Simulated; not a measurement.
# Single-point calculation, with input and output: CuI

The run: single-point calculation of CuI (Cm, 2 atoms in the cell). Method and program: DFT r2SCAN, scalar-relativistic, plane waves, PAW, no spin polarisation.

The structure derives from an entry of the Crystallography Open Database. It belongs to a series of runs on one base structure; here: atom 2 (I) moved by (-0.225, -0.225) A along x and y. Figures and captions count atoms from 1; the log counts them from 0 in places.

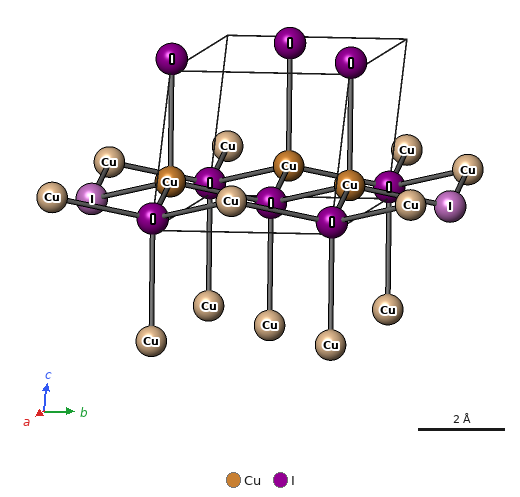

Fig. 1: The input geometry (ball-and-stick view of the cell 2 times as large as that of the calculation, set on its symmetry axes, seen slightly off an axis; neighbours outside the cell are drawn fainter). An atom can appear more than once, as a periodic image.

### Key numbers

| quantity | value |
| --- | --- |
| outcome | converged |
| space group (tolerance 0.01 Å) | Cm (8) |
| electrons treated | 36 |
| free energy | −14159.5048 eV |
| Fermi energy | 8.827 eV |
| gap on the k-point mesh | 1.70 eV |
| pressure | 1.14 GPa |
| largest force (length of the vector) | 1.183 eV/Å |
| hardware | 1 thread of Oxide Virtual Turin-like (Zen 5), 32 GiB of memory available, shared host |
| wall time | 22 s |
| peak memory | 0.66 GiB |

### The input
```yaml
crystal:
  lattice:
    - [0.0, 3.0315, 3.0315]
    - [3.0315, 0.0, 3.0315]
    - [3.0315, 3.0315, 0.0]
  atoms:
    - { symbol: Cu, position: [0.75, 0.75, 0.75] }
    - { symbol: I, position: [0.0, 0.0, -0.0742206828] }
basis:
  ecutwfc: 500
kpoints:
  mp_grid: { grid: [8, 8, 8] }
hamiltonian:
  xc: r2scan
scf:
  occupations: { method: gaussian, width: 0.05 }
output:
  forces: true
  stress: true
  eigenvalues: true
```

Command:
```bash
dft run input.yaml --threads 1 --pin off --max-ram 2560MiB --backend cpu --events-out ev --progress --plain --runs-dir out
```

### Log
```
Engine: dft, x86_64-unknown-linux-gnu
Pseudopotentials: kind: paw
Pseudopotential: Cu, paw, valence charge 19, recommended cutoff 500 eV (meta_gga), Cu.paw
Pseudopotential: I, paw, valence charge 17, recommended cutoff 500 eV (meta_gga), I.paw
Functional definition: r2SCAN
  parameter k0 = 0.174
  parameter k1 = 0.065
  parameter a1 = 4.9479
  exchange = r2scan_x(k0 = k0, k1 = k1, a1 = a1)
  correlation = r2scan_c
Crystal: 2 atoms, lattice volume = 55.719 Å³
Basis set: ecut = 500 eV, 1411 PW (Γ), exchange–correlation on 128×128×128 points (64 copies of the dense FFT grid, shifted against one another)
Bands: 22, of which v1, the nominal top of the filled ones, is band 18 counted from 1 (17 counted from 0)
Symmetry: 2 space group operations
Space group: Cm (ITA 8), of the structure as read, at distance tolerance 3.8e-5 Å
k-points: 150 of 512 (time reversal used)
Non-local potential: Cu, projectors of the file, l = 0: 3, l = 1: 2, l = 2: 3, l = 3: 1
Non-local potential: I, projectors of the file, l = 0: 2, l = 1: 2, l = 2: 2, l = 3: 2
PAW form: soft (Blöchl's): semilocal exchange-correlation on the pseudo side does not see the compensation charge
PAW frozen core: Cu, regenerated for the run's functional (the file was generated under x = pbe(κ = 0.804, μ = 0.2195149727645171), c = pbe(β = 0.06672455060314922))
PAW frozen core: I, regenerated for the run's functional (the file was generated under x = pbe(κ = 0.804, μ = 0.2195149727645171), c = pbe(β = 0.06672455060314922))
PAW one-centre angular grid: Cu, 590 points (default); XC on 160 Gauss nodes
PAW one-centre angular grid: I, 590 points (default); XC on 160 Gauss nodes
Initial density: superposition of atomic densities (neutral atoms: chi_scale 0, normalization atom), corrected by the library's trained network
Initial wavefunctions: pseudopotential atomic-orbital guess
Functional: x = r2scan, c = r2scan; τ floored in thin density (d = 2e-4 eV/Å³)
SCF iter   1: F=—  HF=-14159.531482 eV  |F-HF|=—  |Δ(HF+E_count)|=         —  Δρ=2.28e-2  dr2=1.71e-1  dr2_τ=1.67e-3  ethr=1.77e-3  ⟨swp⟩=6.1  Hψ=16470  notcnv=0
preconditioner: auto → none  [insulator: Δε(μ)=1.893 eV  Ē_g=9.743 eV  σ=0.050 eV  W_gap=1.00  n_scr=14 (ndim 8)  ℏωp=21.1 eV  f_vac=0.177  D(μ)=0.00/eV (n_scr^D=0)  ε∞_Penn≈5.7]
SCF iter   2: F=—  HF=-14159.572211 eV  |F-HF|=—  |Δ(HF+E_count)|=   4.07e-2  Δρ=2.67e-2  dr2=2.62e-1  dr2_τ=1.50e-3  ethr=4.76e-4  ⟨swp⟩=3.0  Hψ=8380  notcnv=0
SCF iter   3: F=—  HF=-14159.506079 eV  |F-HF|=—  |Δ(HF+E_count)|=   6.61e-2  Δρ=2.48e-3  dr2=3.32e-3  dr2_τ=5.52e-5  ethr=4.76e-4  ⟨swp⟩=2.0  Hψ=5706  notcnv=0
SCF iter   4: F=—  HF=-14159.505089 eV  |F-HF|=—  |Δ(HF+E_count)|=   9.90e-4  Δρ=1.82e-3  dr2=1.28e-3  dr2_τ=3.89e-6  ethr=9.23e-6  ⟨swp⟩=2.0  Hψ=5242  notcnv=0
SCF iter   5: F=—  HF=-14159.504839 eV  |F-HF|=—  |Δ(HF+E_count)|=   2.50e-4  Δρ=5.85e-4  dr2=1.40e-4  dr2_τ=2.72e-7  ethr=3.55e-6  ⟨swp⟩=2.0  Hψ=3935  notcnv=0
SCF iter   6: F=—  HF=-14159.504814 eV  |F-HF|=—  |Δ(HF+E_count)|=   2.55e-5  Δρ=5.37e-5  dr2=1.19e-6  dr2_τ=3.91e-8  ethr=3.88e-7  ⟨swp⟩=2.0  Hψ=4116  notcnv=0
SCF iter   7: F=—  HF=-14159.504813 eV  |F-HF|=—  |Δ(HF+E_count)|=   7.99e-7  Δρ=1.09e-5  dr2=6.25e-8  dr2_τ=2.02e-9  ethr=2.78e-10  ⟨swp⟩=5.1  Hψ=18412  notcnv=0
SCF iter   8: F=-14159.504813 eV  HF=-14159.504813 eV  |F-HF|=9.02e-10  |Δ(HF+E_count)|=   1.11e-8  Δρ=2.28e-6  dr2=2.46e-9  dr2_τ=1.17e-10  ethr=1.74e-10  ⟨swp⟩=3.0  Hψ=13151  notcnv=0
SCF 1 converged in 8 iterations: F = -14159.504813 eV  dr2 = 2.46e-9
  greatest PAW one-centre occupation: 1.000 electrons in one spin orbital (limit 2), on the Cu atom at site 0 (counted from 0), in its partial waves of l = 0
SCF converged after 8 iterations
Free energy (F): -14159.504813 eV
Harris-Foulkes:  -14159.504813 eV  (|F-HF|=9.02e-10)
Internal energy: -14159.504813 eV  (E = F + TS)
E sigma→0 (E₀):  -14159.504813 eV
Fermi energy:    8.826829 eV
--- Per-component energies (eV) ---
  E_band       = -909.112220
  E_kinetic    = 489.409619
  E_local      = -7669.171865  (includes V_loc(G=0)·N_el)
  E_nonlocal   = 320.805181
  E_hartree    = 3569.426221
  E_xc         = -202.129833
  E_vxc        = -260.299399  (∫ρ·V_xc dr)
  E_paw        = -6531.322631  (= ΣΔE_a)
  E_vpaw       = -945.336347  (= ΣTr[D̂ρ^β])
  E_aug_tail   = 0.000121  (compensation charges beyond the density's cutoff)
  E_vtau       = 16.628455  (kinetic-family band-sum trace: ∫τ·v_τ [+ j·A + Jᵃ·Aᵃ] dr)
  E_ewald      = -4136.293572
  E_core_change = -0.228055  (= ΣΔE_core)
  E_smearing   = -0.000000  (= −TS)
  E_closure    = 0.000000  (closes the sum)
  Σ components = -14159.504813   (vs F -14159.504813, Δ=0.00e0)
--- Forces (eV/Å), atoms counted from 1 ---
  atom   1  Cu    -0.70274846    -0.70274846    -0.64087211
  atom   2  I      0.70271146     0.70271146     0.64087565
  max |Σ_I F_I| component: 3.70e-5 eV/Å
--- Stress (GPa, compression-positive) ---
        0.863258       2.058424       2.683194
        2.058424       0.863258       2.683194
        2.683195       2.683195       1.699183
  P = ⅓ Tr σ = 1.1419 GPa (11.419 kbar)
--- Band table (eV; the first three rows and the last of 150) ---
  k-point 0: bands = ["-107.3767", "-63.3097", "-63.2298", "-63.2064", "-38.7927", "-38.7798", "-38.7555", "-38.7369", "-38.7364", "-6.6007", "3.6788", "4.0421", "4.5355", "5.9989", "6.0498", "7.5937", "7.8784", "7.9760", "9.6777", "13.1711", "13.3819", "13.5391"]
  k-point 1: bands = ["-107.3767", "-63.3097", "-63.2298", "-63.2064", "-38.7926", "-38.7798", "-38.7555", "-38.7369", "-38.7364", "-6.5298", "3.6617", "4.0248", "4.2479", "5.9940", "6.0556", "7.1576", "7.7970", "7.9108", "10.1887", "13.1894", "13.2874", "13.7330"]
  k-point 2: bands = ["-107.3767", "-63.3097", "-63.2298", "-63.2064", "-38.7926", "-38.7799", "-38.7554", "-38.7367", "-38.7363", "-6.3489", "3.4121", "3.7626", "3.9807", "5.9896", "6.0778", "6.6285", "7.6004", "7.7668", "10.4925", "13.3803", "13.7657", "14.0392"]
  k-point 149: bands = ["-107.3767", "-63.3097", "-63.2298", "-63.2064", "-38.7929", "-38.7795", "-38.7552", "-38.7370", "-38.7362", "-5.9774", "1.7927", "4.4231", "4.5345", "5.8830", "5.9434", "6.0221", "6.7175", "7.0369", "10.8572", "13.5802", "14.3244", "15.9080"]
```

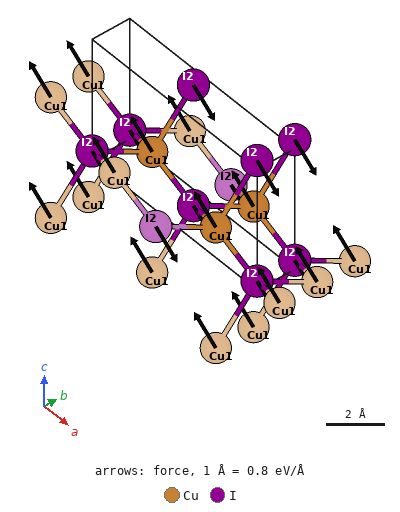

Fig. 2: Forces on the atoms as black arrows (ball-and-stick view of the cell 2 times as large as that of the calculation, set on its symmetry axes, seen slightly off an axis; neighbours outside the cell are drawn fainter; atoms are numbered from 1 in the order of the input). The largest act on Cu1 (1.18 eV/Å); I2 (1.18 eV/Å). The geometry is not a stationary point of this energy.

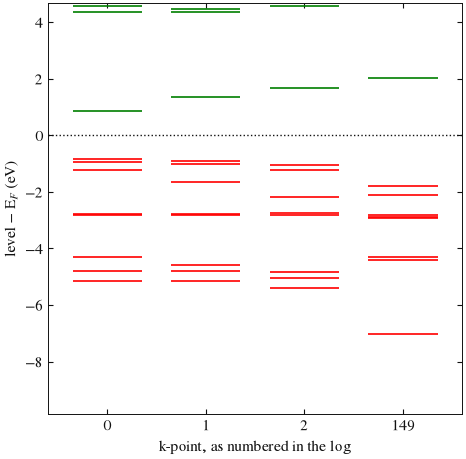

Fig. 3: Kohn–Sham levels near the Fermi level (dotted) at the few k-points that the log prints; levels within 0.02 eV of each other stand side by side. Among these points the highest filled and lowest empty levels are 1.70 eV apart, which is the gap on the mesh.
